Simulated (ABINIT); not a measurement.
GaN (P6_3mc), treated twice.

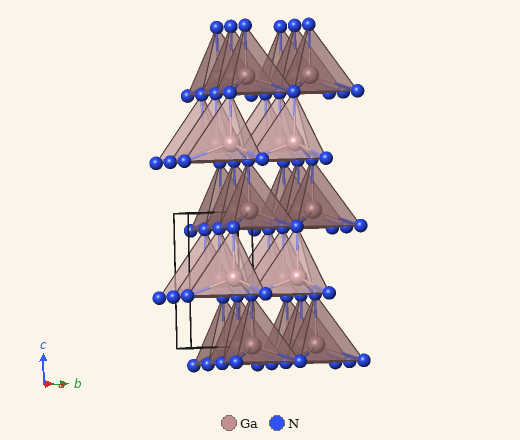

The structure (gallium pink, nitrogen blue). 3×2×2 cells are drawn. Some periodic images of atoms are drawn too.

The database entry behind the starting cell differs from later determinations by our own check (about 0.3 % short, ideal inner coordinate), so it need not match the best structure at ambient conditions.

Symmetry: P6_3mc, No. 186, hexagonal system. The conventional cell has a = 3.180 Å, b = 3.180 Å, c = 5.166 Å, α = 90.00°, β = 90.00°, γ = 120.00°. Nearest to Ga lie 4 N at 1.94 to 1.95 Å. Nearest to N lie 4 Ga at 1.94 to 1.95 Å. Farther neighbours and most contacts between anions are not listed.

```cif
data_structure
_symmetry_space_group_name_H-M 'P 1'
_symmetry_Int_Tables_number 1
_cell_length_a 3.1800
_cell_length_b 3.1800
_cell_length_c 5.1660
_cell_angle_alpha 90.000
_cell_angle_beta 90.000
_cell_angle_gamma 120.000
_cell_volume 45.24
loop_
_atom_site_label
_atom_site_type_symbol
_atom_site_fract_x
_atom_site_fract_y
_atom_site_fract_z
_atom_site_occupancy
Ga1 Ga 0.33333 0.66667 0.00000 1
Ga2 Ga 0.66667 0.33333 0.50000 1
N3 N 0.33333 0.66667 0.37500 1
N4 N 0.66667 0.33333 0.87500 1
```

The cell and positions come from the Crystallography Open Database and are kept as given unless a step says otherwise.

The first (ABINIT, G0W0 on PBE, norm-conserving files, 6×6×4 mesh, 80 bands, screening to 152.4 eV, Godby-Needs plasmon pole) moved the gap on the mesh from 2.01 eV to 2.30 eV.

What gap does the second give (ABINIT, G0W0 on PBE, norm-conserving files, 6×6×4 mesh, 80 bands, screening to 152.4 eV, analytic continuation)?

2.30 eV, that is +0.002 eV from the first. These two treatments agree here; that need not hold for other pole counts or grids.

In the G0W0 run levels were corrected at 1 k point alone, so a gap called «on the mesh» is the least over those, and an edge elsewhere would be missed.

The norm-conserving file of at least one element keeps a d shell over frozen s and p shells of the same row. Exchange with those shells is missing from the self-energy, an error of 0.3 to 0.9 eV in cases checked, whose sign depends on which edge lies on those atoms.

Measured cost of this study's runs, whether or not they are used above (ABINIT, PBE, GaN, 4 atoms, k-mesh 6×6×4, cutoff 36 Ha), all on 4 MPI ranks of Arm Neoverse V1, shared host:

| run | bands | screening cutoff | frequencies | wall time |
| --- | --- | --- | --- | --- |
| states at fixed density | 88 | – | – | 2.4 min |
| screening | 80 | 5.6 Ha | plasmon pole | 2.3 min |
| G0W0 self-energy | 80 | 5.6 Ha | plasmon pole | 6.3 s |
| screening | 80 | 5.6 Ha | – | 8.9 min |
| G0W0 self-energy | 80 | 5.6 Ha | – | 7 s |

Each time is that of one step. Some steps read the files of earlier runs, which need not all be listed here.

[Paths, hosts, dates, memory and timing lines, banners, echoed tables and standing remarks are left out of the program output.]

[Logs are printed without paths, hosts, clocks, repeated set-up lines and the standing remarks that a program may print on its own settings, such as how far it seeks lower states.]

[Runs of the session that timed out or met a known fault of the program may be left out.]

[Hosts, paths, dates, database ids (printed as entryN), source tags and the programs' standing remarks are cut or masked in the printed files.]

[G0W0 gaps are taken among the corrected bands and points alone; a level outside them can change the order at an edge.]

[Where the unnamed code stands beside ABINIT at settings called matched, ABINIT's density can come from a denser mesh and the files from another edition; pairs whose starting gaps differed by over 0.03 eV were left out, so agreement reads better than it is.]
